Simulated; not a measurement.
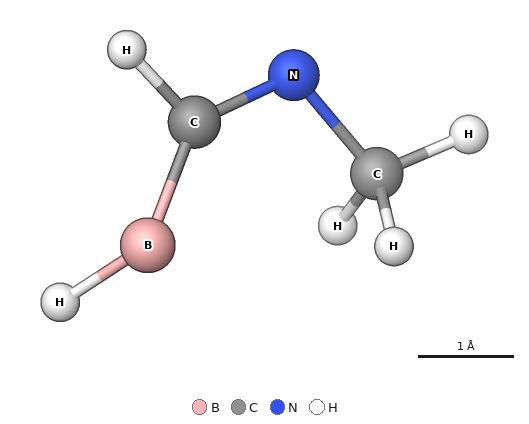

Fig. 1: The structure (ball-and-stick view, seen at a tilt).

**Single-point calculation of C$_{2}$H$_{5}$BN (charge −1)**

The run: single-point calculation of C$_{2}$H$_{5}$BN, charge −1. Method and program: RKS PBE-D4/def2-TZVPPD.

The geometry is a minimum found at another level. The geometry comes from this level: PBE0-D4/def2-TZVPD.

Input:
```yaml
crystal:
  periodic: [false, false, false]
  atoms:
    - {symbol: B, position_ang: [-0.806199, 1.582224, 0.116474]}
    - {symbol: C, position_ang: [0.507151, 0.922611, -0.120380]}
    - {symbol: N, position_ang: [1.065530, -0.253615, -0.010483]}
    - {symbol: C, position_ang: [0.090998, -1.281682, 0.224321]}
    - {symbol: H, position_ang: [-1.500356, 1.976623, -0.793861]}
    - {symbol: H, position_ang: [1.220102, 1.765233, -0.292624]}
    - {symbol: H, position_ang: [0.572643, -2.220371, 0.527830]}
    - {symbol: H, position_ang: [-0.520300, -1.508704, -0.669030]}
    - {symbol: H, position_ang: [-0.629568, -0.982300, 1.017754]}
basis:
  gaussian: {orbitals: "def2-TZVPPD.json"}
total_charge: -1
hamiltonian: {xc: pbe, dispersion: d4}
```

Machine: 2 threads of Arm Neoverse V1, 23 GiB of memory available, shared host.

Launch command:
```bash
dft run in.yaml --threads 2 --pin off --events-out ev --progress --plain --max-ram 4352MiB
```

The program's output:
```
Functional definition: PBE
  name "PBE"
  cite "Perdew, Burke & Ernzerhof, Phys. Rev. Lett. 77, 3865 (1996) doi:10.1103/PhysRevLett.77.3865"
  parent pbe
  parameter kappa = 0.804
  parameter beta = 0.06672455060314922
  exchange = pbe_x(kappa = kappa, mu = beta*pi^2/3)
  correlation = pbe_c(beta = beta)
987 factors; their error is unknown
mean field evaluation 1: about -4310.1357 eV, gradient 4.2e1 eV
mean field evaluation 2: about -4290.2060 eV, gradient 8.3e1 eV
mean field evaluation 4: about -4314.5467 eV, gradient 1.4e1 eV
mean field evaluation 8: about -4315.0973 eV, gradient 2.6e-1 eV
mean field evaluation 16: about -4315.0681 eV, gradient 3.2e-4 eV
mean field -4315.06810896 eV, -158.5758281462 hartree, gradient 6.3e-5 eV, S^2 0.000000; 1 other end points of the search recorded, 0 dependent functions left out
reference -4315.06816846 eV, -158.5758303327 hartree; 15, 15 occupied and 218, 218 virtual orbitals, 987 factors
Total energy: -4315.25107201 eV, -158.5825519141 hartree
```

Results in brief:

```json
{"quantity": "outcome", "value": "converged"}
{"quantity": "total energy", "value": "−4315.2511 eV"}
{"quantity": "mean-field energy", "value": "−4315.0682 eV"}
{"quantity": "dispersion energy", "value": "−0.1829 eV"}
{"quantity": "SCF solution under orbital rotations", "value": "stable"}
{"quantity": "wall time", "value": "3.2 s (CPU time 6.1 s)"}
{"quantity": "peak memory", "value": "0.23 GiB"}
```
